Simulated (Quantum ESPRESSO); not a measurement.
# Atoms in Li₂CO₃

Li₂CO₃, monoclinic, space group C2/c (No. 15), with a = 8.338 Å, b = 4.982 Å, c = 6.160 Å and β = 114.5°. This is the relaxed structure, by PBEsol in Quantum ESPRESSO.

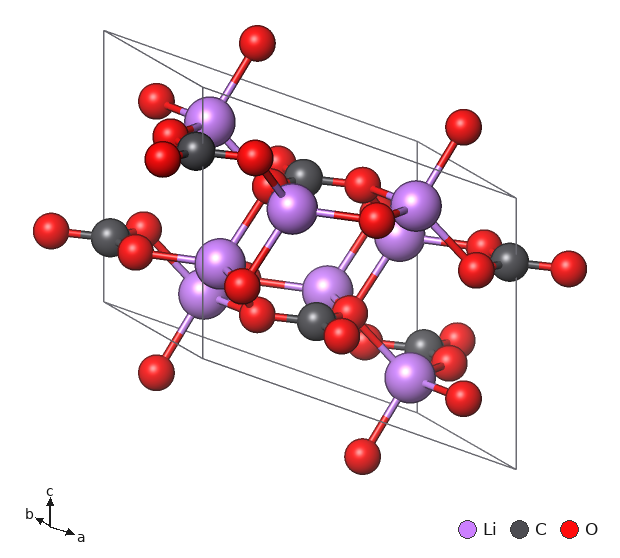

Thin lines mark the conventional cell. Atoms beyond the cell are drawn where they complete the neighbours of those inside.

## Read from the plot

1. By how many O atoms is Li surrounded, and in which shape?
2. By how many O atoms is C surrounded, and in which shape?

## Answers

1. Four O, at the corners of a distorted tetrahedron, 1.89–2.01 Å away.
2. Three O, in a flat triangle, 1.28–1.30 Å away.

The run (Quantum ESPRESSO's pw.x, cell relaxation, PBEsol, Li2CO3, 12 atoms, k-mesh 7×7×5, cutoff 544.2 eV) took 12 min on 4 MPI ranks of Arm Neoverse V1, shared host.

[This study's Quantum ESPRESSO runs used version 7.5.]
